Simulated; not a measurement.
# InSe: electron bands

A single layer of InSe with a hexagonal cell, 5.3 Å from its lowest to its highest nuclei, a = 3.952 Å in the plane. The plot shows bands computed with LDA and spin–orbit coupling (a plane-wave cutoff of 420 eV and 12 × 12 × 1 k-points). Dots are the computed points. Zero is the top of the valence band.

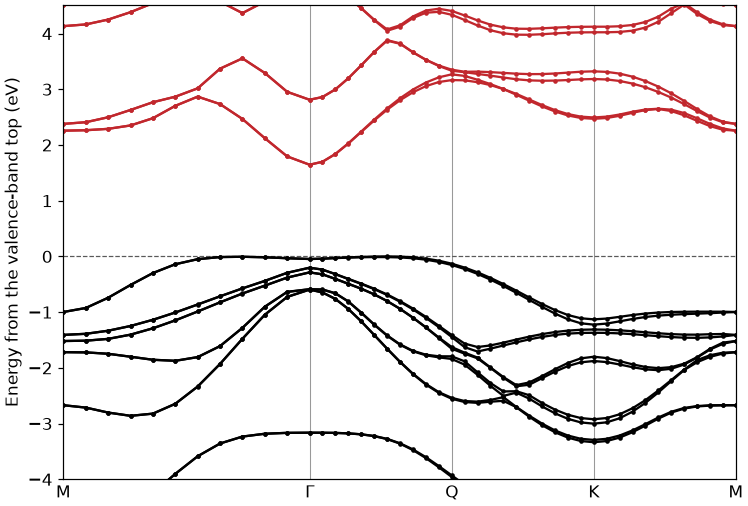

## Exercises

1. Where on the path is the highest filled state?
2. Where is the bottom of the conduction band?
3. Is the gap on this path direct, and how large is it?

## Answers

1. Between Q and Γ (about 45 % of the way from Q). Another maximum, between Γ and M (about 27 % of the way from Γ), lies only 7 meV lower.
2. At Γ.
3. Indirect, 1.65 eV; the smallest vertical gap is 1.69 eV.

Gaps from LDA tend to fall short of measured ones, often by a third or more.

The run (SCF and bands, LDA, spin-orbit, InSe, 4 atoms, k-mesh 12×12×1, cutoff 420 eV) took 2.5 min on 4 threads of AMD EPYC (Zen 3), shared host.
